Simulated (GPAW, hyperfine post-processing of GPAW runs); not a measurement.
# Reading the 7Li spectrum of LiFeF3

Calculated values: DFT, revPBE+U, plane-wave PAW, GPAW setups, collinear spin, scalar-relativistic (GPAW), contact and point-dipole shifts scaled to 320 K with Θ = 0 K (a pure Curie law); spin-only moments, above the ordering temperature.

```
Fe F Li
1.0
     1.57999   -7.37215    0.00000
     1.57999    7.37215    0.00000
     0.00000    0.00000    5.02289
Fe F Li
2 6 2
Direct
  0.16820 0.83180 0.01668
  0.83180 0.16820 0.51668
  0.40287 0.59713 0.31671
  0.59713 0.40287 0.81671
  0.06102 0.93898 0.26893
  0.93898 0.06102 0.76893
  0.27079 0.72921 0.74293
  0.72921 0.27079 0.24293
  0.53142 0.46858 0.48562
  0.46858 0.53142 0.98562
```

7Li MAS at 9.4 T (155.6 MHz), 20 kHz, 320 K; contact and dipolar shift alone, no orbital or quadrupolar part; lines under 1.5 % of the strongest are left out. Lines of the NMR spectrum (strongest = 100):

```
position (ppm)  intensity
        -906.9        1.6
        -778.4        5.7
        -649.8         18
        -521.2         48
        -392.7         95
        -264.1        100
        -135.5         74
          -6.9         48
         121.6         33
         250.2         36
         378.8         46
         507.4         29
         635.9         28
         764.5         38
         893.1         25
        1021.7         23
        1150.2         27
        1278.8         32
        1407.4         28
        1535.9         19
        1664.5         10
        1793.1        4.6
        1921.7        1.8
```

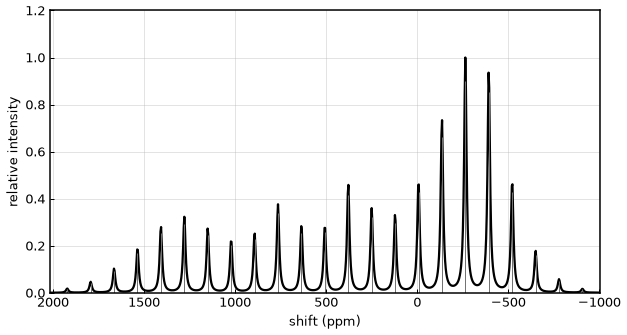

The NMR spectrum, broadened with Lorentzians of width 16 ppm; bars mark the lines.

Q: Find the isotropic shifts among the lines and assign them to the Li sites.

Sidebands are spaced by 129 ppm (the spinning rate over the resonance of 155.6 MHz). An isotropic line need not be the tallest: it is the area-weighted centre of its own family of sidebands, and the one that stays put when the rate is changed. Isotropic shifts: 250 ppm for atom 9 and the 1 atom equivalent to it (6 Fe through links of 105° (2), 121° (2) and 131° (2)), reduced anisotropy 1471 ppm.

The run (GPAW, SCF, revPBE+U, spin-polarised, LiFeF3, 10 atoms, k-mesh 6×6×4, cutoff 500 eV) took 18 min on 4 MPI ranks of Arm Neoverse V1, shared host.

[Logs are printed without paths, hosts, clocks, repeated set-up lines and the standing remarks that a program may print on its own settings, such as how far it seeks lower states.]

[Hosts, paths, dates, database ids (printed as entryN), source tags and the programs' standing remarks are cut or masked in the printed files.]
